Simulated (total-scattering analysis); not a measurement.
# Neighbours in liquid ZnSe

The sample is liquid ZnSe at 1800 K, 1000 atoms in a periodic box. The method: classical molecular dynamics, Stillinger-Weber II-VI potential (Zhou et al., Phys. Rev. B 88, 085309 (2013)). The density is 5.10 g/cm³, the mean pressure 3.2 GPa at fixed volume. All curves are averages over 8.4 ps. How it was made: 1000 atoms placed at random at 5.1 g/cm³, melted at 2600 K for 8 ps, cooled at 100 K/ps. Whether it lies above its melting point isn't tested.

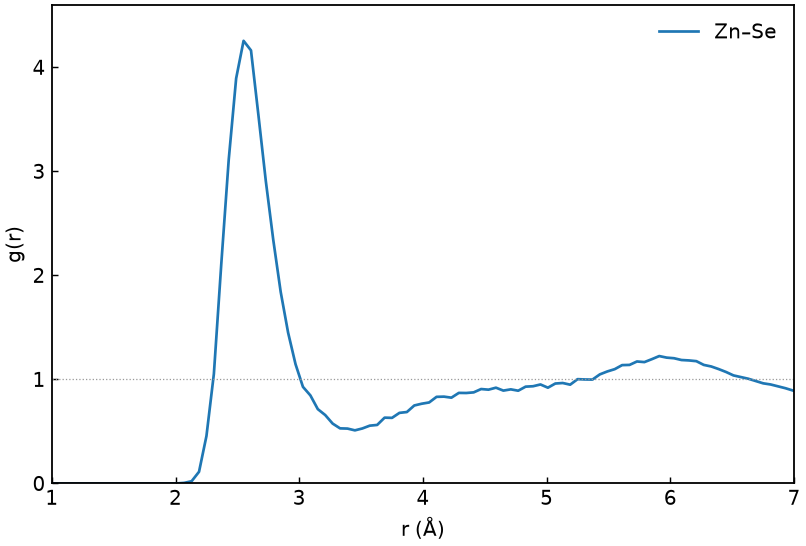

The Zn–Se curve has its first peak at 2.57 Å and its first minimum at 3.42 Å. Counting up to there gives 4.32 Se atoms around each Zn. g(r) doesn't fall to zero there (it stays at 0.52), so the count depends somewhat on where the shell is taken to end. Far out g(r) tends to 1, the average density: there is no long-range order. Se–Se and Zn–Zn are left out.

Values given without a source come from calculations.

Measured cost: 1.7 min on 1 thread of Intel Xeon Gold 6455B (Sapphire Rapids), shared host (LAMMPS, dynamics of 71200 steps in all, ZnSe, 1000 atoms).
